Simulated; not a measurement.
# C2H6AlFSi2: one molecule under many settings, part 2 of 2

Gaussian basis; the settings change from run to run. Earlier steps stand in the parts before.

**6. BLYP/def2-mTZVPP**

Options: unrestricted orbitals, atoms shaken by 0.15 Å, finite nuclei.

in.yaml reads:

```yaml
crystal:
  periodic: [false, false, false]
  atoms:
    - {symbol: C, position_ang: [-1.771396, -0.841780, -1.486100]}
    - {symbol: C, position_ang: [-0.290497, -0.533904, -0.795612]}
    - {symbol: Al, position_ang: [0.355956, -1.583577, 0.388452]}
    - {symbol: Si, position_ang: [1.208067, 0.288753, 1.988362]}
    - {symbol: Si, position_ang: [0.196827, 1.078640, -0.762615]}
    - {symbol: F, position_ang: [-0.687745, 2.199692, -0.807118]}
    - {symbol: H, position_ang: [-2.204997, -1.934385, -1.180891]}
    - {symbol: H, position_ang: [-2.250173, -0.239584, -1.994186]}
    - {symbol: H, position_ang: [0.598075, -2.786961, 1.159180]}
    - {symbol: H, position_ang: [0.131836, 1.419803, 2.752736]}
    - {symbol: H, position_ang: [2.457043, 1.192450, 2.031258]}
    - {symbol: H, position_ang: [1.436445, 1.465806, -1.515153]}
basis:
  gaussian: {orbitals: def2-mTZVPP, nuclear_model: gaussian}
magnetization: {spin_polarized: true, initial_magnetization: 0}
hamiltonian: {xc: {name: BLYP}}
output: {forces: true}
```

Launch:

```bash
> dft run in.yaml --threads 4 --pin off --events-out ev --progress --plain --max-ram 10444MiB
```

The program printed (excerpt; [...] marks lines left out):

```text
Functional definition: BLYP
  name "BLYP"
  cite "Becke, Phys. Rev. A 38, 3098 (1988) doi:10.1103/PhysRevA.38.3098"
  cite "Lee, Yang & Parr, Phys. Rev. B 37, 785 (1988) doi:10.1103/PhysRevB.37.785"
[...]
1587 factors; their error is unknown
[...]
mean field -27235.79033650 eV, -1000.8968337848 hartree, gradient 3.1e-6 eV, S^2 0.117689; 6 other end points of the search recorded, 0 dependent functions left out
[...]
reference -27235.79077031 eV, -1000.8968497267 hartree; 34, 34 occupied and 134, 134 virtual orbitals, 1587 factors
Total energy: -27235.79077031 eV, -1000.8968497267 hartree
Atom 0 at    -1.771396    -0.841780    -1.486100 Å, force     8.516063    -8.711444     8.075484 eV/Å
Atom 1 at    -0.290497    -0.533904    -0.795612 Å, force    -7.960439    -1.228002    -6.700145 eV/Å
Atom 2 at     0.355956    -1.583577     0.388452 Å, force     2.118499    -0.197273     3.611438 eV/Å
Atom 3 at     1.208067     0.288753     1.988362 Å, force    -1.209918     2.332753     0.049684 eV/Å
Atom 4 at     0.196827     1.078640    -0.762615 Å, force     8.877396    -4.686398     1.920087 eV/Å
Atom 5 at    -0.687745     2.199692    -0.807118 Å, force    -6.851353     8.071935    -0.672238 eV/Å
Atom 6 at    -2.204997    -1.934385    -1.180891 Å, force     0.672760     2.819936    -0.951368 eV/Å
Atom 7 at    -2.250173    -0.239584    -1.994186 Å, force    -4.931734     6.238476    -4.874078 eV/Å
Atom 8 at     0.598075    -2.786961     1.159180 Å, force     0.042770    -2.335952     0.555896 eV/Å
Atom 9 at     0.131836     1.419803     2.752736 Å, force     1.172750    -1.649896    -0.888512 eV/Å
Atom 10 at     2.457043     1.192450     2.031258 Å, force    -0.309884    -0.504214    -0.172124 eV/Å
Atom 11 at     1.436445     1.465806    -1.515153 Å, force    -0.136912    -0.149922     0.045876 eV/Å
Dipole moment:    -0.179418    -0.463500    -0.444243 e Å
```

It took 12 s on 4 threads of AMD EPYC 7B13, shared host; peak memory 0.52 GiB.

Largest force 14.616 eV/Å, dipole 3.20 D, ⟨S²⟩ 0.118. The spin excess of 0.12 shows a contaminated determinant.

**7. HSE06/cc-pVTZ-DK**

Options: coordinates scaled by 1.12, density fitting with cc-pVTZ-jkfit.

in.yaml reads:

```yaml
crystal:
  periodic: [false, false, false]
  atoms:
    - {symbol: C, position_ang: [-1.801506, -0.886198, -1.485218]}
    - {symbol: C, position_ang: [-0.517215, -0.561798, -0.783295]}
    - {symbol: Al, position_ang: [0.553584, -1.684175, 0.775242]}
    - {symbol: Si, position_ang: [1.343359, 0.721551, 1.836014]}
    - {symbol: Si, position_ang: [0.408959, 1.296676, -0.558949]}
    - {symbol: F, position_ang: [-0.664212, 2.717955, -0.821264]}
    - {symbol: H, position_ang: [-2.279480, -2.009394, -1.492205]}
    - {symbol: H, position_ang: [-2.457158, -0.048365, -2.085710]}
    - {symbol: H, position_ang: [0.623811, -3.434619, 1.066743]}
    - {symbol: H, position_ang: [0.311347, 1.229840, 3.047429]}
    - {symbol: H, position_ang: [2.904422, 1.173851, 2.197570]}
    - {symbol: H, position_ang: [1.660554, 1.423077, -1.658387]}
basis:
  gaussian: {orbitals: cc-pVTZ-DK, fitting: {mean_field: cc-pVTZ-jkfit}}
hamiltonian: {xc: {name: HSE06}}
output: {forces: true}
```

Same command.

The program printed (excerpt; [...] marks lines left out):

```text
Functional definition: HSE06
  name "HSE06"
  cite "Heyd, Scuseria & Ernzerhof, J. Chem. Phys. 118, 8207 (2003) doi:10.1063/1.1564060"
  cite "Krukau, Vydrov, Izmaylov & Scuseria, J. Chem. Phys. 125, 224106 (2006) doi:10.1063/1.2404663"
  cite "Heyd & Scuseria, J. Chem. Phys. 120, 7274 (2004) doi:10.1063/1.1668634"
  cite "Ernzerhof & Perdew, J. Chem. Phys. 109, 3313 (1998) doi:10.1063/1.476928"
  cite "Perdew, Burke & Ernzerhof, Phys. Rev. Lett. 77, 3865 (1996) doi:10.1103/PhysRevLett.77.3865"
  parent pbe
[...]
  # The whole range is PBE's own exchange, as in plane waves. The composition of these papers is wPBEh.
[...]
780 factors; integrals over basis functions are off by at most 8.4e-1 eV
780 factors; integrals over basis functions are off by at most 1.8e-7 eV
[...]
Atom 2 at     0.553584    -1.684175     0.775242 Å, force    -0.627550     0.596439    -0.672047 eV/Å
Atom 3 at     1.343359     0.721551     1.836014 Å, force    -0.477866     0.206370    -0.117659 eV/Å
Atom 4 at     0.408959     1.296676    -0.558949 Å, force    -1.045290     0.384420    -0.656339 eV/Å
Atom 5 at    -0.664212     2.717955    -0.821264 Å, force     2.154017    -2.870174     0.514212 eV/Å
Atom 6 at    -2.279480    -2.009394    -1.492205 Å, force     1.391905     2.961487     0.115227 eV/Å
Atom 7 at    -2.457158    -0.048365    -2.085710 Å, force     1.859038    -2.164348     1.596500 eV/Å
Atom 8 at     0.623811    -3.434619     1.066743 Å, force    -0.053134     1.742871    -0.288117 eV/Å
Atom 9 at     0.311347     1.229840     3.047429 Å, force     1.360708    -0.607897    -1.563665 eV/Å
Atom 10 at     2.904422     1.173851     2.197570 Å, force    -2.016772    -0.575854    -0.513204 eV/Å
Atom 11 at     1.660554     1.423077    -1.658387 Å, force    -1.675103    -0.089744     1.357763 eV/Å
Dipole moment:     0.114852    -0.592491     0.119956 e Å
```

Wall time 5.5 s (4 threads of AMD EPYC 7B13, shared host); peak memory 0.94 GiB.

Largest force 3.625 eV/Å, dipole 2.96 D.

**8. PBE-QIDH/cc-pVTZ-DK**

Options: a point charge of 0.50 e beside it.

in.yaml reads:

```yaml
crystal:
  periodic: [false, false, false]
  atoms:
    - {symbol: C, position_ang: [-1.608487, -0.791248, -1.326087]}
    - {symbol: C, position_ang: [-0.461800, -0.501606, -0.699371]}
    - {symbol: Al, position_ang: [0.494272, -1.503728, 0.692181]}
    - {symbol: Si, position_ang: [1.199428, 0.644242, 1.639298]}
    - {symbol: Si, position_ang: [0.365142, 1.157746, -0.499062]}
    - {symbol: F, position_ang: [-0.593047, 2.426745, -0.733272]}
    - {symbol: H, position_ang: [-2.035250, -1.794102, -1.332326]}
    - {symbol: H, position_ang: [-2.193891, -0.043183, -1.862241]}
    - {symbol: H, position_ang: [0.556974, -3.066624, 0.952450]}
    - {symbol: H, position_ang: [0.277988, 1.098072, 2.720919]}
    - {symbol: H, position_ang: [2.593234, 1.048081, 1.962116]}
    - {symbol: H, position_ang: [1.482637, 1.270604, -1.480703]}
basis:
  gaussian: {orbitals: cc-pVTZ-DK, point_charges: [{charge: 0.50, position_ang: [5.590, -0.524, 0.094]}]}
hamiltonian: {xc: {name: PBE-QIDH}}
```

Launched as before.

The program printed (excerpt; [...] marks lines left out):

```text
Functional definition: PBE-QIDH
  name "PBE-QIDH"
  cite "Brémond, Sancho-García, Pérez-Jiménez & Adamo, J. Chem. Phys. 141, 031101 (2014) doi:10.1063/1.4890314"
  cite "Perdew, Burke & Ernzerhof, Phys. Rev. Lett. 77, 3865 (1996) doi:10.1103/PhysRevLett.77.3865"
[...]
1620 factors; integrals over basis functions are off by at most 1.2e-3 eV
[...]
mean field -27260.00786257 eV, -1001.7868114525 hartree, gradient 6.6e-6 eV, S^2 0.000000; 0 other end points of the search recorded, 0 dependent functions left out
18 core orbitals not correlated: weight in the atoms' cores, before any rotation towards them, 1.000 or more for the frozen orbitals, at most 0.000 for the correlated occupied ones
reference -27260.00787845 eV, -1001.7868120359 hartree; 16, 16 occupied and 242, 242 virtual orbitals, 1620 factors
second order -27.10815427 eV of doubles, -0.00000000 eV of singles
Total energy: -27269.04392987 eV, -1002.1188808009 hartree
Relativity: scalar
```

Wall time 7.5 s (4 threads of AMD EPYC 7B13, shared host); peak memory 0.84 GiB.

**9. B2PLYP/def2-TZVP**

Set apart from the defaults: finite nuclei.

Changes to in.yaml since step 8:

```diff
@@ -16,3 +16,3 @@
 basis:
-  gaussian: {orbitals: cc-pVTZ-DK, point_charges: [{charge: 0.50, position_ang: [5.590, -0.524, 0.094]}]}
-hamiltonian: {xc: {name: PBE-QIDH}}
+  gaussian: {orbitals: def2-TZVP, nuclear_model: gaussian}
+hamiltonian: {xc: {name: B2PLYP}}
```

The command is unchanged.

The program printed (excerpt; [...] marks lines left out):

```text
Functional definition: B2PLYP
  name "B2PLYP"
  cite "Grimme, J. Chem. Phys. 124, 034108 (2006) doi:10.1063/1.2148954"
  cite "Becke, Phys. Rev. A 38, 3098 (1988) doi:10.1103/PhysRevA.38.3098"
  cite "Lee, Yang & Parr, Phys. Rev. B 37, 785 (1988) doi:10.1103/PhysRevB.37.785"
[...]
1567 factors; integrals over basis functions are off by at most 1.4e-3 eV
[...]
mean field -27222.84657697 eV, -1000.4211593955 hartree, gradient 1.9e-6 eV, S^2 0.000000; 0 other end points of the search recorded, 0 dependent functions left out
18 core orbitals not correlated: weight in the atoms' cores, before any rotation towards them, 1.000 or more for the frozen orbitals, at most 0.000 for the correlated occupied ones
reference -27222.84678500 eV, -1000.4211670404 hartree; 16, 16 occupied and 206, 206 virtual orbitals, 1567 factors
second order -28.53529663 eV of doubles, -0.00000000 eV of singles
Total energy: -27230.55131509 eV, -1000.7043032989 hartree
```

It took 6.5 s on 4 threads of AMD EPYC 7B13, shared host; peak memory 0.69 GiB.

**10. SPW92/aug-cc-pVTZ**

This run has multiplicity 3.

Changes to in.yaml since step 9:

```diff
@@ -16,3 +16,5 @@
 basis:
-  gaussian: {orbitals: def2-TZVP, nuclear_model: gaussian}
-hamiltonian: {xc: {name: B2PLYP}}
+  gaussian: {orbitals: aug-cc-pVTZ}
+magnetization: {spin_polarized: true, initial_magnetization: 2}
+hamiltonian: {xc: {name: SPW92}}
+output: {forces: true}
```

Same command.

The program printed (excerpt; [...] marks lines left out):

```text
Functional definition: SPW92
  name "SPW92"
  cite "Dirac, Proc. Camb. Phil. Soc. 26, 376 (1930) doi:10.1017/S0305004100016108"
  cite "Slater, Phys. Rev. 81, 385 (1951) doi:10.1103/PhysRev.81.385"
  cite "Perdew & Wang, Phys. Rev. B 45, 13244 (1992) doi:10.1103/PhysRevB.45.13244"
[...]
2004 factors; their error is unknown
[...]
mean field -27112.26805880 eV, -996.3574738055 hartree, gradient 3.1e-5 eV, S^2 2.002816; 5 other end points of the search recorded, 0 dependent functions left out
[...]
reference -27112.26815386 eV, -996.3574772988 hartree; 35, 33 occupied and 391, 393 virtual orbitals, 2004 factors
Total energy: -27112.26815386 eV, -996.3574772988 hartree
Atom 0 at    -1.608487    -0.791248    -1.326087 Å, force     0.473320    -0.200558    -0.043015 eV/Å
Atom 1 at    -0.461800    -0.501606    -0.699371 Å, force    -0.700269     0.753076     0.419225 eV/Å
Atom 2 at     0.494272    -1.503728     0.692181 Å, force    -0.053722    -0.142004    -0.376384 eV/Å
Atom 3 at     1.199428     0.644242     1.639298 Å, force    -0.187956     0.211284    -0.177052 eV/Å
Atom 4 at     0.365142     1.157746    -0.499062 Å, force     0.275792    -1.203005    -0.288085 eV/Å
Atom 5 at    -0.593047     2.426745    -0.733272 Å, force    -0.103024     0.180603     0.070130 eV/Å
Atom 6 at    -2.035250    -1.794102    -1.332326 Å, force    -0.124263    -0.326631    -0.078244 eV/Å
Atom 7 at    -2.193891    -0.043183    -1.862241 Å, force    -0.152091     0.273518    -0.131538 eV/Å
Atom 8 at     0.556974    -3.066624     0.952450 Å, force     0.132287    -0.022413     0.121625 eV/Å
Atom 9 at     0.277988     1.098072     2.720919 Å, force     0.030541     0.110914     0.325126 eV/Å
Atom 10 at     2.593234     1.048081     1.962116 Å, force     0.263149     0.079670     0.217402 eV/Å
Atom 11 at     1.482637     1.270604    -1.480703 Å, force     0.146237     0.285547    -0.059191 eV/Å
Dipole moment:     0.070389    -0.064185     0.153232 e Å
```

Run time: 16 s. Hardware: 4 threads of AMD EPYC 7B13, shared host; peak memory 1.6 GiB.

Largest force 1.267 eV/Å, dipole 0.87 D, ⟨S²⟩ 2.003.

**11. All runs side by side**

```
                level  charge  multiplicity               geometry  functions  energy (eV)   time
      PBE/aug-pcseg-2       0             1                relaxed        426   -27227.470   14 s
    B2PLYP/def2-mTZVP       0             1                 shaken        141   -27222.226  4.2 s
        MP2/def2-TZVP       0             1                relaxed        240   -27195.746   14 s
r2SCAN50/x2c-TZVPPall       0             1                 scaled        303   -27285.205   22 s
     BLYP/def2-mTZVPP       0             1                 shaken        168   -27235.791   12 s
     HSE06/cc-pVTZ-DK       0             1                 scaled        276   -27272.777  5.5 s
  PBE-QIDH/cc-pVTZ-DK       0             1  relaxed, point charge        276   -27269.044  7.5 s
     B2PLYP/def2-TZVP       0             1                relaxed        240   -27230.551  6.5 s
    SPW92/aug-cc-pVTZ       0             3                relaxed        426   -27112.268   16 s
```

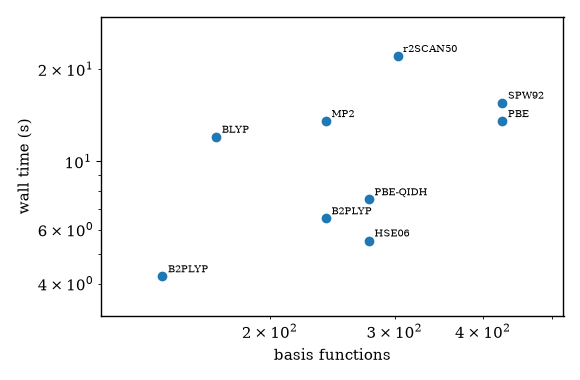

Wall time against the number of basis functions (shared host).

**12. What came out**

This closing draws on all 2 parts.

| quantity | value |
| --- | --- |
| runs | 9 |
| quickest | B2PLYP/def2-mTZVP, 4.2 s |
| slowest | r2SCAN50/x2c-TZVPPall, 22 s |
| spread of total energies, same state and geometry | 34.8 eV |

Run time spans a factor of 5, from B2PLYP/def2-mTZVP to r2SCAN50/x2c-TZVPPall. The jobs differ in tasks and options as well as level. Total energies at one charge and spin differ by 35 eV between levels, so only differences within one level mean anything. At the PBE0-D4/def2-TZVP geometry and in the same state, the sound runs without point charges leave forces up to 0.64 eV/Å (PBE/aug-pcseg-2), against 16.3 eV/Å where the atoms were moved.
